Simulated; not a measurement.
**Ta: energies, forces and stress near the listed structure**

How do energy, forces, pressure and gap of Ta change under random distortions, further strains and shifts, swapped elements? Each case is one self-consistent run.

Computed with an electronic-structure code (DFT PBE, scalar-relativistic, plane waves, PAW, unless a step's input says otherwise).

1 further run of the same task is left out (set aside as unsound or not needed).

### Step 1. The starting structure

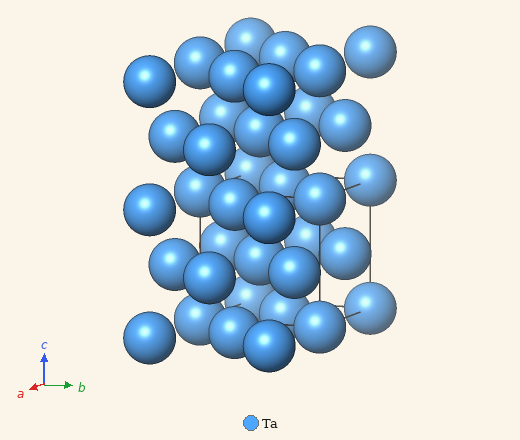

The starting structure, seen slightly off an axis (tantalum blue). 2×1×2 cells are drawn. Atoms on the faces are drawn again on the opposite ones. The cell drawn here is the conventional one.

As a file:

```
Ta
1.0
     0.00000    2.11000    2.11000
     2.11000    0.00000    2.11000
     2.11000    2.11000    0.00000
Ta
1
Direct
  0.00000 0.00000 0.00000
```

The structure comes from the Crystallography Open Database.

### Step 2. A distortion of lower symmetry

Against the listed cell: strain xx, yy, zz, yz, xz, xy = +4.2, +5.7, +4.2, +0.0, +0.0, +0.0 %.

The input, input.yaml:

```yaml
crystal:
  lattice:
    - [0.0, 2.229848, 2.198198]
    - [2.198198, 0.0, 2.198198]
    - [2.198198, 2.229848, 0.0]
  atoms:
    - { symbol: Ta, position: [0.0, 0.0, 0.0] }
basis:
  ecutwfc: 420
kpoints:
  mp_grid: { grid: [14, 14, 14] }
hamiltonian:
  xc: pbe
scf:
  occupations: { method: gaussian, width: 0.1 }
output:
  forces: true
  stress: true
  eigenvalues: true
```

Started as:

```console
dft run input.yaml --threads 1 --pin off --max-ram 1331MiB --backend cpu --events-out ev --progress --plain --runs-dir out
```

Log (excerpt; [...] marks lines left out):

```text
Warning: RAYON_NUM_THREADS=1 ignored (pool sized by the plan → 1); use --threads N
[...]
Pseudopotentials: kind: paw
Pseudopotential: Ta, paw, valence charge 13, recommended cutoff 420 eV (normal), Ta.paw
Functional definition: PBE
[...]
Crystal: 1 atoms, lattice volume = 21.550 Å³
Basis set: ecut = 420 eV, 411 PW (Γ), exchange–correlation on 48×48×48 points (8 copies of the dense FFT grid, shifted against one another)
Bands: 11, of which v1, the nominal top of the filled ones, is band 7 counted from 1 (6 counted from 0)
Symmetry: 16 space group operations
Space group: I4/mmm (ITA 139), of the structure as read, at distance tolerance 2.8e-5 Å
k-points: 244 of 2744
[...]
SCF iter   1: F=—  HF=-9931.824295 eV  |F-HF|=—  |Δ(HF+E_count)|=         —  Δρ=3.35e-3  dr2=1.87e-3  ethr=1.77e-3  ⟨swp⟩=5.2  Hψ=15015  notcnv=0
[...]
SCF iter   6: F=-9931.824232 eV  HF=-9931.824232 eV  |F-HF|=1.94e-9  |Δ(HF+E_count)|=   2.96e-8  Δρ=7.35e-6  dr2=4.67e-9  ethr=7.69e-10  ⟨swp⟩=4.9  Hψ=8589  notcnv=0
[...]
SCF converged after 6 iterations
Free energy (F): -9931.824232 eV
[...]
E sigma→0 (E₀):  -9931.820820 eV
Entropy (-TS):   -0.006823 eV (-6.823 meV/atom)
Fermi energy:    15.449821 eV
[...]
--- Forces (eV/Å), atoms counted from 1 ---
  atom   1  Ta    -0.00000000     0.00000000    -0.00000000
[...]
--- Stress (GPa, compression-positive) ---
      -20.218737      -0.000000       0.000000
       -0.000000     -19.440755       0.000000
        0.000000       0.000000     -20.218737
  P = ⅓ Tr σ = -19.9594 GPa (-199.594 kbar)
--- Band table (eV; the first three rows and the last of 244) ---
  k-point 0: bands = ["-52.4997", "-18.6163", "-18.6155", "-18.6155", "7.9317", "15.8057", "15.9688", "15.9688", "18.2786", "18.4980", "27.2583"]
[...]
```

Wall time 6.3 s (1 thread of an x86-64 CPU, shared host); peak memory 0.36 GiB.

### Step 3. Changing settings: accuracy medium, ecutwfc left out

Edit input.yaml of step 2 so:

```diff
@@ -7,4 +7,2 @@
     - { symbol: Ta, position: [0.0, 0.0, 0.0] }
-basis:
-  ecutwfc: 420
 kpoints:
@@ -17,3 +15,4 @@
   forces: true
+  eigenvalues: true
   stress: true
-  eigenvalues: true
+accuracy: medium
```

Started as:

```console
dft run input.yaml --threads 1 --pin off --max-ram 1331MiB --backend cpu --events-out ev --progress --plain --runs-dir out
```

Log (excerpt; [...] marks lines left out):

```text
Warning: RAYON_NUM_THREADS=1 ignored (pool sized by the plan → 1); use --threads N
[...]
[... 3 set-up lines as earlier in the session ...]
[...]
Crystal: 1 atoms, lattice volume = 21.550 Å³
Basis set: ecut = 420 eV, 411 PW (Γ), exchange–correlation on 48×48×48 points (8 copies of the dense FFT grid, shifted against one another)
Bands: 11, of which v1, the nominal top of the filled ones, is band 7 counted from 1 (6 counted from 0)
[... 2 set-up lines as earlier in the session ...]
k-points: 244 of 2744
[...]
SCF iter   1: F=—  HF=-9931.824295 eV  |F-HF|=—  |Δ(HF+E_count)|=         —  Δρ=3.35e-3  dr2=1.87e-3  ethr=1.77e-3  ⟨swp⟩=5.2  Hψ=15015  notcnv=0
[...]
SCF iter   6: F=-9931.824232 eV  HF=-9931.824232 eV  |F-HF|=1.94e-9  |Δ(HF+E_count)|=   2.96e-8  Δρ=7.35e-6  dr2=4.67e-9  ethr=7.69e-10  ⟨swp⟩=4.9  Hψ=8589  notcnv=0
[...]
SCF converged after 6 iterations
Free energy (F): -9931.824232 eV
[...]
E sigma→0 (E₀):  -9931.820820 eV
Entropy (-TS):   -0.006823 eV (-6.823 meV/atom)
Fermi energy:    15.449821 eV
[...]
--- Forces (eV/Å), atoms counted from 1 ---
  atom   1  Ta    -0.00000000     0.00000000    -0.00000000
[...]
--- Stress (GPa, compression-positive) ---
      -20.218737      -0.000000       0.000000
       -0.000000     -19.440755       0.000000
        0.000000       0.000000     -20.218737
  P = ⅓ Tr σ = -19.9594 GPa (-199.594 kbar)
--- Band table (eV; the first three rows and the last of 244) ---
  k-point 0: bands = ["-52.4997", "-18.6163", "-18.6155", "-18.6155", "7.9317", "15.8057", "15.9688", "15.9688", "18.2786", "18.4980", "27.2583"]
[...]
```

It took 5.8 s on 1 thread of an x86-64 CPU, shared host; peak memory 0.36 GiB.

```csv
run,ending,energy change,pressure (GPa),gap (eV),force (eV/Å),cycles,time
step 2,converged,0,-20.0,0.00,0.00,6,6.3 s
variant,converged,0.0 meV/atom,-20.0,0.00,0.00,6,5.8 s
```

The changed keys (accuracy and ecutwfc) make no visible difference here (energy 0.0 meV/atom).

### Step 4. Substitution of an element: Ta → Nb, first probe

What differs from the listed cell: Nb takes all sites of Ta, and lengths are scaled by 0.979 as a first guess of the size; strain xx, yy, zz, yz, xz, xy = -0.2, -0.2, -0.2, +0.0, +0.0, +0.0 %.

The input, input.yaml:

```yaml
crystal:
  lattice:
    - [0.0, 2.0620750984, 2.0620750984]
    - [2.0620750984, 0.0, 2.0620750984]
    - [2.0620750984, 2.0620750984, 0.0]
  atoms:
    - { symbol: Nb, position: [0.0, 0.0, 0.0] }
basis:
  ecutwfc: 420
kpoints:
  mp_grid: { grid: [8, 8, 8] }
hamiltonian:
  xc: pbe
scf:
  occupations: { method: gaussian, width: 0.1 }
output:
  forces: true
  stress: true
  eigenvalues: true
```

Started as:

```console
dft run input.yaml --threads 1 --pin off --max-ram 1331MiB --backend cpu --events-out ev --progress --plain --runs-dir out
```

Log (excerpt; [...] marks lines left out):

```text
[...]
SCF converged after 6 iterations
Free energy (F): -4551.912550 eV
[...]
E sigma→0 (E₀):  -4551.908594 eV
Entropy (-TS):   -0.007913 eV (-7.913 meV/atom)
Fermi energy:    18.729627 eV
[...]
--- Forces (eV/Å), atoms counted from 1 ---
  atom   1  Nb    -0.00000000     0.00000000     0.00000000
[...]
--- Stress (GPa, compression-positive) ---
       11.870827       0.000000      -0.000000
        0.000000      11.870827      -0.000000
        0.000000       0.000000      11.870827
  P = ⅓ Tr σ = 11.8708 GPa (118.708 kbar)
--- Band table (eV; the first three rows and the last of 29) ---
  k-point 0: bands = ["-35.9522", "-11.2174", "-11.2174", "-11.2174", "12.3840", "18.7799", "18.7799", "18.7799", "21.6328", "21.6328", "30.5426"]
[...]
```

Wall time 1 s (1 thread of an x86-64 CPU, shared host); peak memory 0.28 GiB.

### Step 5. Substitution of an element: Ta → Nb

Edit input.yaml of step 4 so:

```diff
@@ -10,3 +10,3 @@
 kpoints:
-  mp_grid: { grid: [8, 8, 8] }
+  mp_grid: { grid: [18, 18, 18] }
 hamiltonian:
```

Started as:

```console
dft run input.yaml --threads 1 --pin off --max-ram 1331MiB --backend cpu --events-out ev --progress --plain --runs-dir out
```

Log (excerpt; [...] marks lines left out):

```text
Warning: RAYON_NUM_THREADS=1 ignored (pool sized by the plan → 1); use --threads N
[...]
[... 1 set-up line as earlier in the session ...]
Pseudopotential: Nb, paw, valence charge 13, recommended cutoff 420 eV (normal), Nb.paw
[... 1 set-up line as earlier in the session ...]
[...]
Crystal: 1 atoms, lattice volume = 17.537 Å³
Basis set: ecut = 420 eV, 331 PW (Γ), exchange–correlation on 40×40×40 points (8 copies of the dense FFT grid, shifted against one another)
Bands: 11, of which v1, the nominal top of the filled ones, is band 7 counted from 1 (6 counted from 0)
Symmetry: 48 space group operations
Space group: Fm-3m (ITA 225), of the structure as read, at distance tolerance 2.6e-5 Å
k-points: 195 of 5832
[...]
SCF iter   1: F=—  HF=-4551.918201 eV  |F-HF|=—  |Δ(HF+E_count)|=         —  Δρ=3.41e-3  dr2=6.07e-4  ethr=1.77e-3  ⟨swp⟩=5.0  Hψ=12507  notcnv=0
[...]
SCF iter   6: F=-4551.918507 eV  HF=-4551.918507 eV  |F-HF|=5.96e-10  |Δ(HF+E_count)|=   3.42e-9  Δρ=3.43e-6  dr2=8.75e-10  ethr=2.62e-11  ⟨swp⟩=2.4  Hψ=6891  notcnv=0
[...]
SCF converged after 6 iterations
Free energy (F): -4551.918507 eV
[...]
E sigma→0 (E₀):  -4551.915196 eV
Entropy (-TS):   -0.006621 eV (-6.621 meV/atom)
Fermi energy:    18.730424 eV
[...]
--- Forces (eV/Å), atoms counted from 1 ---
  atom   1  Nb    -0.00000000    -0.00000000     0.00000000
[...]
--- Stress (GPa, compression-positive) ---
       12.529943       0.000000       0.000000
        0.000000      12.529943       0.000000
        0.000000       0.000000      12.529943
  P = ⅓ Tr σ = 12.5299 GPa (125.299 kbar)
--- Band table (eV; the first three rows and the last of 195) ---
  k-point 0: bands = ["-35.9727", "-11.2364", "-11.2364", "-11.2364", "12.3823", "18.7692", "18.7692", "18.7692", "21.6207", "21.6207", "30.5395"]
[...]
```

Wall time 2.9 s (1 thread of an x86-64 CPU, shared host); peak memory 0.33 GiB.

### Step 6. Changing settings: ecutrho_ratio 12, xc lda, hubbard.sites [{species: Nb, l: d, u_eff: 4.0}], hubbard.double_counting fll, ecutwfc left out

Edit input.yaml of step 5 so:

```diff
@@ -8,3 +8,3 @@
 basis:
-  ecutwfc: 420
+  ecutrho_ratio: 12
 kpoints:
@@ -12,3 +12,4 @@
 hamiltonian:
-  xc: pbe
+  xc: lda
+  hubbard: { sites: [{ species: Nb, l: d, u_eff: 4.0 }], double_counting: fll }
 scf:
@@ -17,3 +18,3 @@
   forces: true
+  eigenvalues: true
   stress: true
-  eigenvalues: true
```

Started as:

```console
dft run input.yaml --threads 1 --pin off --max-ram 1331MiB --backend cpu --events-out ev --progress --plain --runs-dir out
```

Log:

```text
Warning: RAYON_NUM_THREADS=1 ignored (pool sized by the plan → 1); use --threads N
Nb: projections on atomic orbitals take those of the free atom [Ar 3d10] 4s2 4p6 4d4 5s1, of charge +0.00 (hamiltonian.pseudopotentials.projection_atoms); the dataset's partial waves leave at most 4.9e-6 of an orbital's norm unspanned inside its sphere
Engine: dft, x86_64-unknown-linux-gnu
[... 2 set-up lines as earlier in the session ...]
Functional definition: SPW92
  exchange = slater_x
  correlation = pw_c
Crystal: 1 atoms, lattice volume = 17.537 Å³
Basis set: ecut = 420 eV, 331 PW (Γ)
Bands: 11, of which v1, the nominal top of the filled ones, is band 7 counted from 1 (6 counted from 0)
[... 2 set-up lines as earlier in the session ...]
k-points: 195 of 5832
Non-local potential: Nb, projectors of the file, l = 0: 3, l = 1: 2, l = 2: 2, l = 3: 1
PAW form: soft (Blöchl's): semilocal exchange-correlation on the pseudo side does not see the compensation charge
PAW frozen core: Nb, regenerated for the run's functional, and the local potential with it (the file was generated under x = pbe(κ = 0.804, μ = 0.2195149727645171), c = pbe(β = 0.06672455060314922))
PAW one-centre angular grid: Nb, 590 points (default); XC on 64 Gauss nodes
Initial density: superposition of atomic densities (chi_scale 0.1, normalization cell)
Initial wavefunctions: pseudopotential atomic-orbital guess
Functional: x = slater, c = lda
SCF iter   1: F=—  HF=-4437.845033 eV  |F-HF|=—  |Δ(HF+E_count)|=         —  Δρ=8.56e-2  dr2=1.32e0  ethr=3.10e-3  ⟨swp⟩=5.0  Hψ=11825  notcnv=0
preconditioner: auto → none  [metal: Δε(μ)=0.008 eV  Ē_g=7.835 eV  σ=0.100 eV  W_gap=0.05  n_scr=0 (ndim 8)  ℏωp=19.8 eV  f_vac=0.000  D(μ)=1.15/eV (n_scr^D=14)]
SCF iter   2: F=—  HF=-4437.358606 eV  |F-HF|=—  |Δ(HF+E_count)|=   4.86e-1  Δρ=2.89e-2  dr2=6.31e-2  ethr=3.10e-3  ⟨swp⟩=2.5  Hψ=5596  notcnv=0  defer=53
SCF iter   3: F=—  HF=-4437.358383 eV  |F-HF|=—  |Δ(HF+E_count)|=   2.23e-4  Δρ=9.60e-3  dr2=6.19e-3  ethr=4.86e-4  ⟨swp⟩=1.0  Hψ=2093  notcnv=0  defer=53
SCF iter   4: F=—  HF=-4437.361520 eV  |F-HF|=—  |Δ(HF+E_count)|=   3.14e-3  Δρ=7.67e-4  dr2=3.67e-5  ethr=4.76e-5  ⟨swp⟩=2.0  Hψ=3239  notcnv=0  defer=53
SCF iter   5: F=—  HF=-4437.361624 eV  |F-HF|=—  |Δ(HF+E_count)|=   1.04e-4  Δρ=1.14e-4  dr2=1.18e-6  ethr=2.82e-7  ⟨swp⟩=2.1  Hψ=2517  notcnv=0  defer=53
SCF iter   6: F=-4437.361624 eV  HF=-4437.361624 eV  |F-HF|=6.40e-9  |Δ(HF+E_count)|=   3.57e-7  Δρ=1.36e-5  dr2=1.51e-8  ethr=7.69e-10  ⟨swp⟩=6.3  Hψ=10428  notcnv=0
SCF 1 converged in 6 iterations: F = -4437.361624 eV  dr2 = 1.51e-8
SCF converged after 6 iterations
Free energy (F): -4437.361624 eV
Harris-Foulkes:  -4437.361624 eV  (|F-HF|=6.40e-9)
Internal energy: -4437.355282 eV  (E = F + TS)
E sigma→0 (E₀):  -4437.358453 eV
Entropy (-TS):   -0.006343 eV (-6.343 meV/atom)
Fermi energy:    18.639102 eV
--- Per-component energies (eV) ---
  E_band       = -61.891814
  E_kinetic    = 396.945707
  E_local      = -682.399337  (includes V_loc(G=0)·N_el)
  E_nonlocal   = 124.358149
  E_hartree    = 211.353030
  E_xc         = -174.991142
  E_vxc        = -213.351493  (∫ρ·V_xc dr)
  E_hubbard    = 4.857892  (on-site DFT+U / exact-exchange correction)
  E_vhub       = 1.072122  (the Hubbard potential's part of the band-sum identity)
  E_paw        = -2965.208950  (= ΣΔE_a)
  E_vpaw       = -111.226028  (= ΣTr[D̂ρ^β])
  E_aug_tail   = 0.000000  (compensation charges beyond the density's cutoff)
  E_ewald      = -1352.696327
  E_core_change = 0.425694  (= ΣΔE_core)
  E_smearing   = -0.006343  (= −TS)
  E_closure    = -0.000000  (closes the sum)
  Σ components = -4437.361624   (vs F -4437.361624, Δ=0.00e0)
--- Forces (eV/Å), atoms counted from 1 ---
  atom   1  Nb     0.00000000    -0.00000000     0.00000000
  max |Σ_I F_I| component: 1.56e-31 eV/Å
--- Stress (GPa, compression-positive) ---
        4.902813       0.000000       0.000000
        0.000000       4.902813       0.000000
        0.000000       0.000000       4.902813
  P = ⅓ Tr σ = 4.9028 GPa (49.028 kbar)
--- Band table (eV; the first three rows and the last of 195) ---
  k-point 0: bands = ["-36.1665", "-11.4703", "-11.4703", "-11.4703", "12.0925", "18.5632", "18.5632", "18.5632", "21.7916", "21.7916", "30.3321"]
  k-point 1: bands = ["-36.1589", "-11.5187", "-11.4762", "-11.4762", "12.2177", "18.4644", "18.6221", "18.6221", "21.7357", "21.7357", "30.5861"]
  k-point 2: bands = ["-36.1368", "-11.6565", "-11.4930", "-11.4930", "12.5763", "18.2129", "18.7787", "18.7787", "21.6057", "21.6057", "31.2678"]
  k-point 194: bands = ["-35.8193", "-12.5100", "-12.3617", "-12.0133", "15.9538", "16.8565", "17.8880", "20.9525", "24.2387", "28.7828", "29.5600"]
Occupation matrices written to <dir>
```

Wall time 8.9 s (1 thread of an x86-64 CPU, shared host); peak memory 0.35 GiB.

```csv
run,ending,energy change,pressure (GPa),gap (eV),force (eV/Å),cycles,time
step 5,converged,-,12.5,0.00,0.00,6,2.9 s
variant,converged,not comparable,4.9,0.00,0.00,6,8.9 s
```

A change of functional puts the total energy on another scale; the pressure goes from 12.5 to 4.9 GPa. The numerical grids and Hubbard U changed too. Cost: 8.9 s against 2.9 s.

[end of part 1 of 2]
